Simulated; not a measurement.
Rh16Se: single-point calculation (part 1 of 2)

The run: single-point calculation of Rh16Se (slab, 17 atoms in the cell). Method and program: DFT PBE, scalar-relativistic, plane waves, PAW, no spin polarisation.

The structure derives from an entry of the Crystallography Open Database. It belongs to a series of runs on one base structure; here: Se at a top Rh site, density for the difference. Figures and captions count atoms from 1; the log counts them from 0 in places.

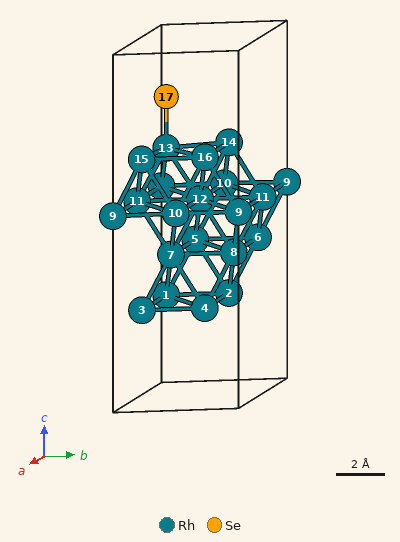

*The input geometry (ball-and-stick view of the cell of the calculation, with the vacuum cut short, seen slightly off an axis; atoms are numbered from 1 in the order of the input).*

Near neighbours in the crystal (not all of them lie inside the picture): Rh has 9 Rh at 2.67 to 2.72 Å; Rh has 12 Rh at 2.61 to 2.72 Å; Rh has 9 Rh at 2.61 to 2.69 Å and 1 Se at 2.25 Å; Se has 1 Rh at 2.25 Å.

## Input file
```yaml
crystal:
  lattice:
    - [5.3783956, 0.0, 0.0]
    - [-2.6891978, 4.65782722, 0.0]
    - [0.0, 0.0, 29.2071624224]
  atoms:
    - { symbol: Rh, position: [0.3333333333, 0.1666666667, 0.3423817711] }
    - { symbol: Rh, position: [0.3333333334, 0.6666666668, 0.3423817711] }
    - { symbol: Rh, position: [0.8333333332, 0.1666666667, 0.3423817711] }
    - { symbol: Rh, position: [0.8333333333, 0.6666666668, 0.3423817711] }
    - { symbol: Rh, position: [0.1666666667, 0.3333333334, 0.4175592518] }
    - { symbol: Rh, position: [0.1666666668, 0.8333333334, 0.4175592518] }
    - { symbol: Rh, position: [0.6666666666, 0.3333333334, 0.4175592518] }
    - { symbol: Rh, position: [0.6666666667, 0.8333333334, 0.4175592518] }
    - { symbol: Rh, position: [-0.0008619434, -0.0004309717, 0.4925453218] }
    - { symbol: Rh, position: [1.0e-10, 0.5000000001, 0.4935786619] }
    - { symbol: Rh, position: [0.5004309716, -0.0004309717, 0.4925453218] }
    - { symbol: Rh, position: [0.5004309717, 0.5008619434, 0.4925453218] }
    - { symbol: Rh, position: [0.3333333333, 0.1666666667, 0.5641202143] }
    - { symbol: Rh, position: [0.3352082243, 0.6676041122, 0.5692942263] }
    - { symbol: Rh, position: [0.8323958878, 0.1647917758, 0.5692942263] }
    - { symbol: Rh, position: [0.8323958879, 0.6676041122, 0.5692942263] }
    - { symbol: Se, position: [0.3333333333, 0.1666666667, 0.6412073039] }
basis:
  ecutwfc: 420.0
  fft_grid_basis: typed
kpoints:
  mp_grid: { grid: [6, 6, 1] }
hamiltonian:
  xc: pbe
  pseudopotentials: { kind: paw }
scf:
  occupations: { method: gaussian, width: 0.1 }
output:
  forces: true
  eigenvalues: true
  write_density: true
  volumetric_format: npy
  bader: true
efield:
  axis: 3
  dipole_correction: true
  ramp_width: 0.04
checkpoint:
  read: start.run
  write: ck
  compress: false
  write_wavefunctions: false
  write_every: 100000
```

Machine: 4 threads of Arm Neoverse V2, 24 GiB of memory available, shared host.

Launch command:
```bash
dft run input.yaml --threads 4 --pin off --max-ram 8847MiB --backend cpu --events-out ev --progress --plain --runs-dir out
```

## The program's output
```
Warning: checkpoint.read: spin treatment differs: saved collinear, current unpolarized; the saved charge density seeds this run and the saved magnetisation is not carried: this deck is unpolarised; the saved density holds an absolute magnetisation of 2.2e-4 μB; saved orbitals and DFT+U occupations are not carried; the saved PAW projector densities are carried summed over spin
Engine: dft, aarch64-unknown-linux-gnu
Pseudopotentials: kind: paw
Pseudopotential: Rh, paw, valence charge 17, recommended cutoff 420 eV (normal), Rh.paw
Pseudopotential: Se, paw, valence charge 16, recommended cutoff 420 eV (normal), Se.paw
Functional definition: PBE
  parameter kappa = 0.804
  parameter beta = 0.06672455060314922
  exchange = pbe_x(kappa = kappa, mu = beta*pi^2/3)
  correlation = pbe_c(beta = beta)
Crystal: 17 atoms, lattice volume = 731.687 Å³
Basis set: ecut = 420 eV, 14227 PW (Γ), exchange–correlation on 72×72×400 points (8 copies of the dense FFT grid, shifted against one another)
Bands: 173, of which v1, the nominal top of the filled ones, is band 144 counted from 1 (143 counted from 0)
Symmetry: 6 space group operations
Space group: P3m1 (ITA 156), of the structure as read, at distance tolerance 9.0e-5 Å
k-points: 7 of 36 (time reversal used)
Non-local potential: Rh, projectors of the file, l = 0: 3, l = 1: 2, l = 2: 2, l = 3: 1
Non-local potential: Se, projectors of the file, l = 0: 2, l = 1: 2, l = 2: 3, l = 3: 1
PAW form: soft (Blöchl's): semilocal exchange-correlation on the pseudo side does not see the compensation charge
PAW one-centre angular grid: Rh, 590 points (default); XC on 64 Gauss nodes
PAW one-centre angular grid: Se, 590 points (default); XC on 64 Gauss nodes
Initial density: read from a saved state, or passed on in memory by an earlier SCF of this step, an earlier step, the calling program or the single point that the run made first
Initial wavefunctions: pseudopotential atomic-orbital guess
Functional: x = pbe(κ = 0.804, μ = 0.2195149727645171), c = pbe(β = 0.06672455060314922)
iter 1 solved again at ethr=1.15e-6 eV; its pass at ethr=3.10e-3 eV (dr2=3.31e-3 eV) is discarded
SCF iter   1: F=—  HF=-107909.674247 eV  |F-HF|=—  |Δ(HF+E_count)|=         —  Δρ=3.19e-6  dr2=7.26e-8  ethr=1.15e-6  p=-0.006 e·Å  D=-1.37e-3 V/Å  ΔV_dip=0.04 eV  dr2_dipole=2.39e-10  V_vac-E_F(+/−)=5.19/5.15 eV  ⟨swp⟩=4.4  Hψ=9208  notcnv=0
efield: sawtooth ramp at fractional position 0.9800 (handed on by an earlier solve), width 0.0400; the density the first Hamiltonian is built on has a dipole p = -0.006 e·Å; the dipole correction subtracts the counter field D = -1.37e-3 V/Å, which shifts the + side's vacuum level by +0.04 eV against the − side's; the planar-averaged density in the ramp window peaks in size at 1.8e-6 e/Å³
eigensolver tolerance schedule: the retry pair's looser diagonalisation over-reported the residual by 45526.32 of it (diagonalisation noise at an unbounded share of the residual, at the tolerance the schedule requests for it); recorded, not acted on — ethr = c·dr2/N_el stays at c = 1.0e-1
preconditioner: auto → LDOS  [metal: Δε(μ)=0.025 eV  Ē_g=5.588 eV  σ=0.100 eV  W_gap=0.14  n_scr=122 (ndim 8)  ℏωp=16.8 eV  f_vac=0.620  D(μ)=23.79/eV (n_scr^D=178)  β→1.0]
SCF iter   2: F=—  HF=-107909.674293 eV  |F-HF|=—  |Δ(HF+E_count)|=   4.58e-5  Δρ=4.55e-6  dr2=1.09e-7  ethr=2.52e-11  p=-0.006 e·Å  D=-1.37e-3 V/Å  ΔV_dip=0.04 eV  dr2_dipole=4.85e-11  V_vac-E_F(+/−)=5.19/5.15 eV  ⟨swp⟩=17.4  Hψ=7442  notcnv=0
SCF iter   3: F=-107909.674293 eV  HF=-107909.674293 eV  |F-HF|=1.49e-8  |Δ(HF+E_count)|=   1.03e-8  Δρ=1.60e-6  dr2=2.35e-8  ethr=2.52e-11  p=-0.006 e·Å  D=-1.37e-3 V/Å  ΔV_dip=0.04 eV  dr2_dipole=1.70e-10  V_vac-E_F(+/−)=5.19/5.15 eV  ⟨swp⟩=4.6  Hψ=4298  notcnv=0
SCF 1 converged in 3 iterations: F = -107909.674293 eV  dr2 = 2.35e-8
  greatest PAW one-centre occupation: 1.000 electrons in one spin orbital (limit 2), on the Se atom at site 16 (counted from 0), in its partial waves of l = 2
SCF converged after 3 iterations
Free energy (F): -107909.674293 eV
Harris-Foulkes:  -107909.674293 eV  (|F-HF|=1.49e-8)
Internal energy: -107909.555330 eV  (E = F + TS)
E sigma→0 (E₀):  -107909.614812 eV
Entropy (-TS):   -0.118963 eV (-6.998 meV/atom)
Fermi energy:    3.556284 eV
Dipole field:    D = -0.001377 V/Å  (p = -0.005570 e·Å, saw-weighted, corrected)
Work function:   Φ+ = 5.1932 eV   Φ− = 5.1529 eV
Levels:          The Fermi level and band energies are counted from a zero that moves with the ramp; work functions are not
--- Per-component energies (eV) ---
  E_band       = -6883.719985
  E_kinetic    = 9278.641740
  E_local      = -700834.278431  (includes V_loc(G=0)·N_el)
  E_nonlocal   = 5089.075558
  E_hartree    = 344124.590410
  E_xc         = -3643.583248
  E_vxc        = -4539.917700  (∫ρ·V_xc dr)
  E_paw        = -59306.368057  (= ΣΔE_a)
  E_vpaw       = -4125.943403  (= ΣTr[D̂ρ^β])
  E_aug_tail   = 0.013164  (compensation charges beyond the density's cutoff)
  E_efield     = 0.000004  (sawtooth field / dipole correction)
  E_vefield    = -0.399495  (∫n·V_field dr)
  E_ewald      = 297382.353531
  E_smearing   = -0.118963  (= −TS)
  E_closure    = 0.000000  (closes the sum)
  Σ components = -107909.674293   (vs F -107909.674293, Δ=0.00e0)
--- Forces (eV/Å), atoms counted from 1 ---
  atom   1  Rh     0.00000000     0.00000000     0.11824258
  atom   2  Rh    -0.00219742    -0.00126868     0.13499778
  atom   3  Rh     0.00000000     0.00253736     0.13499778
  atom   4  Rh     0.00219742    -0.00126868     0.13499778
  atom   5  Rh    -0.05399749     0.03117546    -0.00891858
  atom   6  Rh     0.00000000    -0.06235093    -0.00891858
  atom   7  Rh     0.05399749     0.03117546    -0.00891858
  atom   8  Rh    -0.00000000     0.00000000    -0.49530730
  atom   9  Rh    -0.00144066    -0.00083176    -0.00401546
  atom  10  Rh    -0.00000000    -0.00000000     0.00274510
  atom  11  Rh     0.00144066    -0.00083176    -0.00401546
  atom  12  Rh    -0.00000000     0.00166353    -0.00401546
  atom  13  Rh     0.00000000    -0.00000000    -0.00291271
  atom  14  Rh    -0.00265283    -0.00153161    -0.00063800
  atom  15  Rh    -0.00000000     0.00306322    -0.00063800
  atom  16  Rh     0.00265283    -0.00153161    -0.00063800
  atom  17  Se     0.00000000     0.00000000     0.01297213
  max |Σ_I F_I| component: 1.70e-5 eV/Å
--- Band table (eV; the first three rows and the last of 7) ---
  k-point 0: bands = ["-75.3794", "-75.3248", "-75.2964", "-75.2933", "-75.2933", "-75.2637", "-75.2637", "-75.2356", "-75.1908", "-74.8245", "-74.7540", "-74.7487", "-74.7487", "-74.7449", "-74.6904", "-74.6904", "-44.2109", "-44.1697", "-44.1697", "-44.1657", "-44.1657", "-43.5907", "-43.5180", "-43.5180", "-43.5176", "-43.4756", "-43.4756", "-43.4635", "-43.3278", "-43.3278", "-43.2751", "-43.1938", "-43.1911", "-43.1911", "-43.1245", "-43.0996", "-43.0996", "-43.0911", "-43.0738", "-43.0738",
      "-43.0620", "-43.0059", "-42.9952", "-42.9952", "-42.9675", "-42.9651", "-42.9651", "-42.9283", "-42.9188", "-42.9188", "-42.8719", "-42.8719", "-42.6975", "-42.6975", "-42.6008", "-42.5951", "-42.5951", "-42.5381", "-42.5277", "-42.4994", "-42.4963", "-42.4963", "-42.4772", "-42.4772", "-42.4643", "-42.4643", "-42.4564", "-42.4185", "-42.4185", "-8.9960", "-3.8870", "-2.7525", "-2.4662", "-2.4662", "-2.4485", "-2.3537", "-2.2436", "-2.2086", "-2.2086", "-2.0882",
      "-2.0596", "-2.0596", "-2.0245", "-1.7215", "-1.7215", "-1.6544", "-1.4493", "-1.4493", "-1.3965", "-1.1022", "-1.1022", "-0.9676", "-0.2013", "-0.1777", "-0.1777", "0.1702", "0.2727", "0.2727", "0.3058", "0.4155", "0.5195", "0.5195", "0.6202", "0.6202", "0.7228", "0.7607", "0.7607", "0.7813", "1.0190", "1.0190", "1.1549", "1.1549", "1.3771", "1.3771", "1.6148", "1.7308", "1.7308", "1.8963", "1.8963", "1.9058",
      "1.9156", "2.5363", "2.5363", "2.5722", "2.5804", "2.5804", "2.8136", "2.8136", "3.0766", "3.0766", "3.1123", "3.4350", "3.4706", "3.4706", "3.5160", "3.5160", "3.7872", "3.8751", "3.8787", "3.8787", "3.9723", "3.9723", "4.0202", "4.0202", "4.1181", "4.1378", "4.1378", "4.2854", "4.2854", "4.2891", "4.3716", "4.4904", "4.4904", "4.6248", "4.6320", "4.6320", "4.6460", "5.2148", "5.5604", "5.5604",
      "6.0827", "6.9438", "7.1494", "7.1494", "7.4814", "7.4814", "7.5467", "7.8015", "7.9218", "7.9218", "8.5497", "8.6250", "9.1466"]
```

The run behind this (17 atoms in its input, 3 SCF iterations) took 48 s (wall time) on 4 threads of Arm Neoverse V2. The machine was shared, so the time is rough. The program was a development build.
